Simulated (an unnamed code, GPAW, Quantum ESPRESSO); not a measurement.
# Angle-resolved view of the (110) face of bcc Rb (4-atom slab), part 7 of 7

How far below the vacuum do the levels of the (110) face of bcc Rb (4-atom slab) lie, and where along the normal do they sit?

unnamed code, Quantum ESPRESSO 7.5 and GPAW 26.7.0; DFT, PBE, plane-wave PAW, default files, scalar-relativistic (the session's first sound run).

So far, work function, upper face (eV): step 3 (relaxing the atoms, PBE) 2.26; step 4 (bands by layer, PBE) 2.26; step 5 (with LDA) 2.41; step 7 (Quantum ESPRESSO: planar potential) 2.26.

**10. GPAW, plane waves**

This step: DFT, PBE, PAW datasets of GPAW, plane waves, scalar-relativistic (GPAW 26.7.0).

GPAW, with its own PAW datasets and plane waves, is a further check on the main run's cell.

run.py

```python
import json
import numpy as np
from ase import Atoms
from ase.parallel import paropen
from gpaw import GPAW, PW, FermiDirac, Mixer, MixerDif, setup_paths

atoms = Atoms(['Rb', 'Rb', 'Rb', 'Rb'],
              cell=[[4.854072, 0.0, 0.0], [-6.472097, 4.576463, 0.0], [0.0, 0.0, 27.890001]],
              scaled_positions=[[0.0, 0.0, 0.713159], [0.0, 0.5, 0.571053], [0.0, 0.0, 0.428947], [0.0, 0.5, 0.286841]],
              pbc=(True, True, True))
params = dict(mode=PW(420),
              xc='PBE',
              kpts={'size': (14, 14, 1), 'gamma': True},
              occupations=FermiDirac(0.05),
              nbands=-18,
              maxiter=200,
              txt='gs.txt',
              mixer=Mixer(0.05, 8, 80))
atoms.calc = calc = GPAW(**params)
atoms.get_potential_energy()
ef = calc.get_fermi_level()
nk, ns = len(calc.get_ibz_k_points()), calc.get_number_of_spins()
out = dict(free=atoms.get_potential_energy(force_consistent=True), ef=ef, nel=calc.get_number_of_electrons(), cell=atoms.cell[:], frac=atoms.get_scaled_positions(wrap=False),
           eig=[[calc.get_eigenvalues(k, s) for k in range(nk)] for s in range(ns)], forces=atoms.get_forces(apply_constraint=False))
out['v'] = calc.get_electrostatic_potential().mean(axis=(0, 1))
out['site_potential'] = calc.get_atomic_electrostatic_potentials()
dos = calc.dos(shift_fermi_level=False)
e = ef + np.arange(-30, 12, 0.05)
out['e'], out['dos'] = e - ef, dos.raw_dos(e, width=0.15)
kpts = [[0.5, 0.0, 0.0], [0.458333, 0.0, 0.0], [0.416667, 0.0, 0.0], [0.375, 0.0, 0.0], ..., [0.025, 0.025, 0.0]]  # list cut here
bands = calc.fixed_density(kpts=kpts, symmetry='off', txt='bands.txt', convergence={'bands': -4})
out['band_e'] = [[bands.get_eigenvalues(k, s) for k in range(len(kpts))] for s in range(ns)]
bands.write('bands.gpw', mode='all')
with paropen('out.json', 'w') as f:
    json.dump(out, f, default=lambda a: a.tolist())
```

Run with:

```bash
$ OMP_NUM_THREADS=1 mpirun -n 4 gpaw python run.py > run.log
```

Numbers of over 12 decimals in the logs are rounded to 6 here.

The program printed:

```text
__  _  _
 | _ |_)|_||  |
 |__||  | ||/\| - 26.7.0

units:  Angstrom and eV
cores:  4
OpenMP: True

Versions:

Paths:

Git-hashes:

OMP_NUM_THREADS: 1

Environment variables:
  GPAW_CPUPY:          False
  GPAW_DEBUG:          False
  GPAW_MPI_BACKEND:    cgpaw
  GPAW_MPI_OPTIONS:    None
  GPAW_NO_C_EXTENSION: False
  GPAW_NO_GPU_MPI:     False
  GPAW_TRACE:          False
  GPAW_USE_GPUS:       False

Input parameters:
  mode=PW(ecut=420.0),
  kpts=MonkhorstPack(size=(14, 14, 1), gamma=True),
  maxiter=200,
  mixer=Pulay(name='pulay', nmaxold=8, beta=0.05, weight=80, sigma=0.015, g_ss=None),
  nbands=-18,
  occupations=Occupations(name='fermi-dirac', width=0.05, fixmagmom=False),
  xc=XC(name='PBE')

Diagonalizing LCAO Hamiltonian
Converting LCAO to pw mode

               Rb

         Rb

               Rb

         Rb

Atoms  # Å, Bohr magnetons
|   | symbol |         x |        y |         z |    initial magnetic moments |
|---|--------|-----------|----------|-----------|-----------------------------|
| 0 |     Rb |  0.000000 | 0.000000 | 19.890005 | ( 0.0000,  0.0000,  0.0000) |
| 1 |     Rb | -3.236048 | 2.288232 | 15.926669 | ( 0.0000,  0.0000,  0.0000) |
| 2 |     Rb |  0.000000 | 0.000000 | 11.963332 | ( 0.0000,  0.0000,  0.0000) |
| 3 |     Rb | -3.236048 | 2.288232 |  7.999996 | ( 0.0000,  0.0000,  0.0000) |

Unit cell  # Å
| periodic |         x |        y |         z |   lengths |     angles |
|----------|-----------|----------|-----------|-----------|------------|
|      yes |  4.854072 | 0.000000 |  0.000000 |  4.854072 |  90.000000 |
|      yes | -6.472097 | 4.576463 |  0.000000 |  7.926667 |  90.000000 |
|      yes |  0.000000 | 0.000000 | 27.890001 | 27.890001 | 144.735614 |

Number of symmetries: 2
Symmetry operations  # r_c * U_cc + t_c -> r_c
|   | kind |            matrix            |
|---|------|------------------------------|
| 0 |  E   |  1, 0, 0,  0, 1, 0,  0, 0, 1 |
| 1 |  C2  | -1, 0, 0,  0,-1, 0,  0, 0, 1 |

BZ-sampling:
  Number of BZ points: 196
  Number of IBZ points: 100

  Monkhorst-Pack size: [14, 14, 1]
  Monkhorst-Pack shift: [0.035714, 0.035714, 0.0]

K-points  # in reciprocal-cell coordinates
|     |                                coordinates |     weight |
|-----|--------------------------------------------|------------|
|   0 | (  0.00000000,   0.00000000,   0.00000000) | 0.00510204 |
|   1 | (  0.00000000,   0.07142857,   0.00000000) | 0.01020408 |
|   2 | (  0.00000000,   0.14285714,   0.00000000) | 0.01020408 |
|   3 | (  0.00000000,   0.21428571,   0.00000000) | 0.01020408 |
|   4 | (  0.00000000,   0.28571429,   0.00000000) | 0.01020408 |
|   5 | (  0.00000000,   0.35714286,   0.00000000) | 0.01020408 |
|   6 | (  0.00000000,   0.42857143,   0.00000000) | 0.01020408 |
|   7 | (  0.00000000,   0.50000000,   0.00000000) | 0.00510204 |
|   8 | (  0.07142857,  -0.42857143,   0.00000000) | 0.01020408 |
|   9 | (  0.07142857,  -0.35714286,   0.00000000) | 0.01020408 |
| ... |                                            |            |
|  99 | (  0.50000000,   0.50000000,   0.00000000) | 0.00510204 |

Plane wave coefficients: 12172
Cutoff: 420.0 eV

Spin-components: 1 (collinear spins)
Bands:           36
Projectors:      20
Spin-degeneracy: 2
Datatype:        complex128

  Storage: CPU
  Wave functions: 697_017_600 bytes (174_254_400 per core)
  Projectors: 348_508_800 bytes (87_127_200 per core)

Parallelization:
  kpt:    4
  domain: 1
  band:   1

Density:
  Valence electrons: 36.0
  Components: 1
  Grid points: [ 24  40 135]
  Charge: 0.0  # |e|

Potential:
  Grid points: [ 24  40 135]

species:
  Rb:
    name:    Rubidium
    Z:       37.0
    valence: 9
    core:    28
    charge:  0.0  # [|e|]
    file:    Rb.PBE.gz
    compensation charges:
      type: gauss
      rc: 0.38  # [Å]
      lmax: 2
    cutoffs:
      filter: 2.43  # [Å]
      core: 1.99  # [Å]
    projectors
    | kind |    occ | energy [eV] | rcut [Å] |
    |------|--------|-------------|----------|
    |   4s |  2.000 |     -31.879 |    1.376 |
    |   5s |  1.000 |      -2.231 |    1.376 |
    |   4p |  6.000 |     -15.966 |    1.270 |
    |    p |        |      11.245 |    1.270 |
    |    d |        |       0.000 |    1.217 |

    Using partial waves for Rb as LCAO basis

Reference energy: -324413.409693  # eV

eigensolver:
  PPCG
  Converge bands: occupied
  niter=2

density mixing:
  Pulay-Mixer
  Linear mixing parameters: 0.05
  Old densities: 8
  Fourier metric: weight=80, sigma=0.015

occupation numbers:
  Fermi-Dirac:
    width: 0.0500  # eV

poisson solver:
  ecut: 3360.0  # eV

xc functional:
  name: PBE with 2 nearest neighbor stencil

convergence criteria:
- Maximum [total energy] change in last 3 cyles: 0.0005 eV / valence electron
- Maximum integral of absolute [dens]ity change: 0.0001 electrons / valence electron
- Maximum integral of absolute [eigenst]ate change: 4e-08 eV^2 / valence electron
maximum number of iterations: 200

SCF iterations
|iter     |      energy | eigst |  dens |
|---------|-------------|-------|-------|
|iter:   1|   -3.911869 | -0.17 |       |
|iter:   2|   -3.887669 | -2.10 | -1.26 |
|iter:   3|   -3.532843 | -2.53 | -1.30 |
|iter:   4|   -3.372862 | -2.56 | -1.51 |
|iter:   5|   -3.368821 | -3.87 | -1.73 |
|iter:   6|   -3.370222c| -5.03 | -1.76 |
|iter:   7|   -3.378892c| -3.56 | -1.81 |
|iter:   8|   -3.378308c| -5.10 | -2.47 |
|iter:   9|   -3.377971c| -4.88 | -2.64 |
|iter:  10|   -3.377985c| -6.75 | -3.06 |
|iter:  11|   -3.378040c| -6.21 | -3.17 |
|iter:  12|   -3.378043c| -7.72c| -3.72 |
|iter:  13|   -3.378043c| -7.80c| -3.94 |
|iter:  14|   -3.378044c| -8.10c| -4.10c|

Converged in 14 steps
Energy contributions relative to reference atoms: (reference = -324413.409693)

Energy contributions:
  Kinetic:           4.957932
  Coulomb:          -4.159088
  Zero:             -0.138194
  External:          0.000000
  Xc:               -4.023021
  Entropy:          -0.031346
  Spinorbit:         0.000000
  ----------------------------
  Free energy:      -3.393717
  Extrapolated:     -3.378044

dipole moment: (-24.790763, -35.059442, -0.000001)  # |e|*Ang

Fermi level: -0.184
Eigenvalues  # (at kpt = [0.000, 0.000, 0.000])
| band index |      eig [eV] | occ [0-2] |
|------------|---------------|-----------|
|          0 |       -29.233 |     2.000 |
|        ... |               |           |
|         12 |       -13.123 |     2.000 |
|         13 |       -13.112 |     2.000 |
|         14 |       -13.103 |     2.000 |
|         15 |       -13.103 |     2.000 |
|         16 |        -2.074 |     2.000 |
|         17 |        -1.728 |     2.000 |
|         18 |        -1.161 |     2.000 |
|         19 |        -0.469 |     1.993 |
|         20 |         0.528 |     0.000 |
|         21 |         0.923 |     0.000 |
|         22 |         1.483 |     0.000 |
|         23 |         2.177 |     0.000 |
|         24 |         2.247 |     0.000 |
|         25 |         2.467 |     0.000 |
|         26 |         2.642 |     0.000 |
|         27 |         2.972 |     0.000 |
|        ... |               |           |
|         35 |         4.305 |     0.000 |

No gap
No difference between direct/indirect transitions

Forces  # eV/Ang
|       x |       y |        z |
|---------|---------|----------|
| 0.00000 | 0.00000 |  0.00765 |  # Rb   0
| 0.00000 | 0.00000 |  0.00742 |  # Rb   1
| 0.00000 | 0.00000 | -0.00729 |  # Rb   2
| 0.00000 | 0.00000 | -0.00772 |  # Rb   3

```

This step gave:

- free energy: -3.394 eV
- Fermi energy: -0.1842 eV
- work function, upper face: 2.263 eV
- work function, lower face: 2.263 eV
- DOS at the Fermi level: 3.818 states/eV/cell

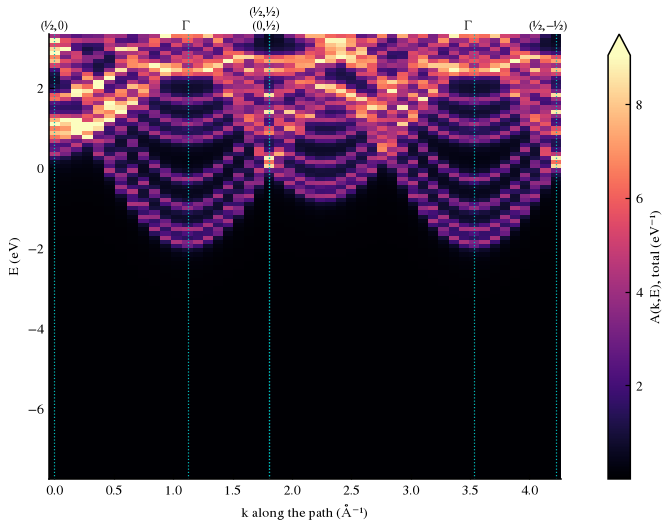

A(k,E), total over k along the path and E. Zero: Fermi level.

Peaks of A(k,E) at the labelled points: for each region the eleven nearest the zero at most, each over 6 % of that point's highest, and the highest may be left out; weight and spread sum the levels within three half widths or 0.3 eV, so near peaks share levels. Peaks of the spectral function, the first 40 of 112 rows:

| point | weight on | E (eV) | A (1/eV) | weight near the peak | rms spread of levels (eV) |
| --- | --- | --- | --- | --- | --- |
| (½,0) | total | 0.36 | 4.514 | 1 | 0 |
| (½,0) | total | 0.86 | 7.866 | 5 | 0.159 |
| (½,0) | total | 0.9 | 7.877 | 5 | 0.159 |
| (½,0) | total | 1.12 | 10.2 | 5 | 0.15 |
| (½,0) | total | 1.76 | 8.363 | 2 | 0.007 |
| (½,0) | total | 2.66 | 7.914 | 4 | 0.117 |
| (½,0) | total | 2.86 | 10.16 | 5 | 0.138 |
| (½,0) | total | 3.18 | 8.955 | 4 | 0.135 |
| (½,0) | top | 0.36 | 0.747 | 0.151 | 0 |
| (½,0) | top | 0.72 | 1.828 | 0.758 | 0.1 |
| (½,0) | top | 0.92 | 1.86 | 1.254 | 0.169 |
| (½,0) | top | 1.12 | 2.449 | 1.053 | 0.134 |
| (½,0) | top | 1.76 | 3.719 | 0.915 | 0.007 |
| (½,0) | top | 2.62 | 1.92 | 1.119 | 0.12 |
| (½,0) | top | 2.86 | 3.103 | 1.388 | 0.136 |
| (½,0) | top | 3.18 | 1.895 | 0.948 | 0.136 |
| (½,0) | middle | 0.36 | 1.614 | 0.38 | 0 |
| (½,0) | middle | 0.84 | 2.102 | 1.253 | 0.145 |
| (½,0) | middle | 1.12 | 3.437 | 1.538 | 0.155 |
| (½,0) | middle | 1.76 | 0.233 | 0.025 | 0.007 |
| (½,0) | middle | 2.66 | 2.192 | 0.668 | 0.08 |
| (½,0) | middle | 2.98 | 1.764 | 1.1 | 0.117 |
| (½,0) | middle | 3.18 | 3.078 | 1.064 | 0.108 |
| Γ | total | -1.88 | 4.196 | 1 | 0 |
| Γ | total | -1.54 | 4.286 | 1 | 0 |
| Γ | total | -0.98 | 4.167 | 1 | 0 |
| Γ | total | -0.28 | 4.111 | 1 | 0 |
| Γ | total | 0.72 | 4.223 | 1 | 0 |
| Γ | total | 1.1 | 4.287 | 1 | 0 |
| Γ | total | 1.66 | 4.247 | 1 | 0 |
| Γ | total | 2.4 | 7.414 | 3 | 0.123 |
| Γ | total | 2.66 | 5.682 | 4 | 0.184 |
| Γ | total | 2.82 | 5.465 | 2 | 0.088 |
| Γ | total | 3.16 | 5.924 | 3 | 0.109 |
| Γ | top | -1.88 | 0.694 | 0.154 | 0 |
| Γ | top | -1.54 | 1.441 | 0.346 | 0 |
| Γ | top | -0.98 | 1.344 | 0.325 | 0 |
| Γ | top | -0.28 | 0.921 | 0.222 | 0 |
| Γ | top | 0.72 | 1.288 | 0.307 | 0 |
| Γ | top | 1.1 | 1.368 | 0.325 | 0 |

The planar mean, electrostatic potential oscillates, so the rows of the table below give means over windows of 2 Å about each position, cut where the curve ends. Its maxima inside the range that stand out by 2 % of the span (Å: eV): 10.0: 1.81, 13.9: 1.80, 17.9: 1.81. Its minima: 8.0: -8.15, 12.0: -8.11, 15.9: -8.11, 19.9: -8.15.

From the Fermi level. Planar mean, electrostatic potential against z; means over each step:

| z (Å) | planar mean, electrostatic potential (eV) |
| --- | --- |
| 0 | 2.26 |
| 2 | 2.26 |
| 4 | 2.22 |
| 6 | 1.51 |
| 8 | -3.95 |
| 10 | 1.31 |
| 12 | -3.84 |
| 14 | 1.29 |
| 16 | -3.83 |
| 18 | 1.29 |
| 20 | -3.94 |
| 22 | 1.62 |
| 24 | 2.23 |
| 26 | 2.26 |

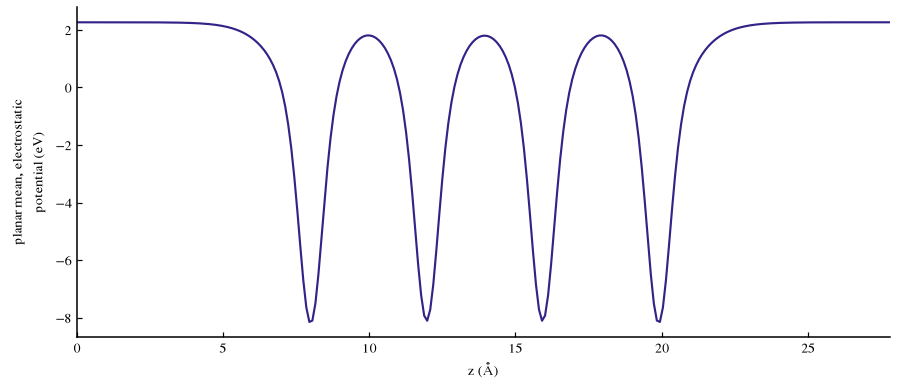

Planar mean, electrostatic potential against z.

The DOS has structure finer than the step of the table below, so its rows give means over 1 eV, whole bins alone (the curve runs from -14.6 to 3 eV). Peaks (eV: height): -13.1: 59.6, 2.7: 11.7.

Table of DOS by E, zero at the Fermi level; means over each step:

| E (eV) | DOS (states/eV/cell) |
| --- | --- |
| -14 | 0.0119 |
| -13 | 24.0 |
| -12 | 2.5e-4 |
| -11 | 0 |
| -10 | 0 |
| -9 | 0 |
| -8 | 0 |
| -7 | 0 |
| -6 | 0 |
| -5 | 0 |
| -4 | 0 |
| -3 | 0 |
| -2 | 0.347 |
| -1 | 2.02 |
| 0 | 3.66 |
| 1 | 6.84 |
| 2 | 8.41 |

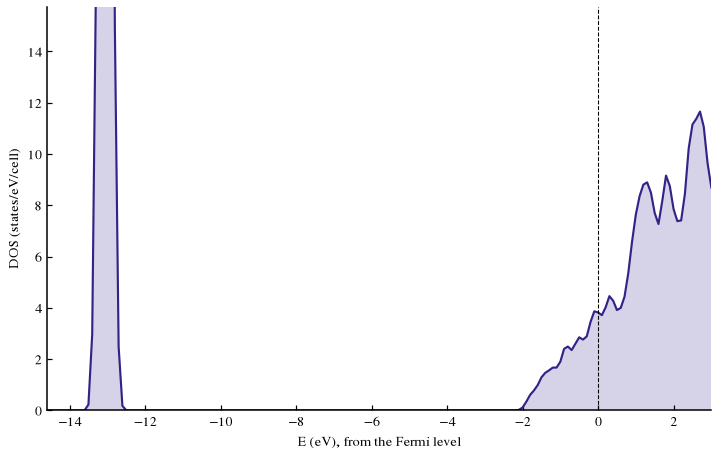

DOS, plotted against E. The peaks of deep states run off the scale.

Levels are drawn here with a half width of 0.08 eV, so heights of A(k,E) don't compare between steps with other widths.

**11. Cross-check between programs**

Same cell, functional and SCF mesh; potentials, basis and cutoffs are each program's own. Levels count from each run's own zero.

| quantity | unnamed code | QE | GPAW |
| --- | --- | --- | --- |
| work function, upper face (eV) | 2.26 | 2.26 | 2.26 |
| level at (½,0) (eV) | 0.36 | 0.37 | 0.37 |
| level at (½,0) (eV) | 0.71 | 0.71 | 0.71 |
| level at (½,0) (eV) | 0.84 | 0.84 | 0.84 |
| level at (½,0) (eV) | 0.93 | 0.93 | 0.93 |
| level at Γ (eV) | -0.98 | -0.98 | -0.98 |
| level at Γ (eV) | -0.28 | -0.28 | -0.28 |
| level at Γ (eV) | 0.71 | 0.71 | 0.71 |
| level at Γ (eV) | 1.11 | 1.11 | 1.11 |
| level at (0,½) (eV) | 0.06 | 0.06 | 0.06 |
| level at (0,½) (eV) | 0.27 | 0.27 | 0.27 |
| level at (0,½) (eV) | 0.92 | 0.92 | 0.92 |
| level at (0,½) (eV) | 1.40 | 1.40 | 1.40 |

**12. What came out**

| Item | Value |
| --- | --- |
| work function | 2.26 eV |

The Fermi level of the (110) face of bcc Rb (4-atom slab) lies 2.26 eV below the vacuum. At 21.2 eV the valence spectrum has its highest listed peak within 10.8 eV at 0.2 eV (Rb 5s). The shell named is the one with most of the intensity, cross sections included, not always the one with most states there. In the main run, from 1486.7 eV towards hard X-rays the Rb 4s share grows by 17 points, as its cross section falls more slowly with photon energy than those of the shells it gains on. With LDA, the work function moves from 2.26 to 2.41 eV. The plane-wave programs agree on the work function, upper face to 0.01 eV. Over the 12 levels in this table, those of QE differ from the unnamed code's by 0.001 eV on average and 0.004 eV at most, matching each to the nearest level within 0.3 eV. Over the 12 levels in this table, those of GPAW differ from the unnamed code's by 0.000 eV on average and 0.001 eV at most, matching each to the nearest level within 0.3 eV. Small or evenly spaced maxima in the DOS and spectra can be ripples of the k-mesh or the slab's few quantum-well levels. The slab's own atoms span 11.9 Å, so bulk bands appear as a few quantum-well levels, and states of the two faces can mix.

[Logs are printed without paths, hosts, clocks, repeated set-up lines and the standing remarks that a program may print on its own settings, such as how far it seeks lower states.]

[Hosts, paths, dates, database ids (printed as entryN), source tags and the programs' standing remarks are cut or masked in the printed files.]

[Maps of the electrostatic potential energy from the unnamed code leave out the sawtooth potential of an applied field or a dipole correction, so their vacuum need not be flat; work functions include it.]
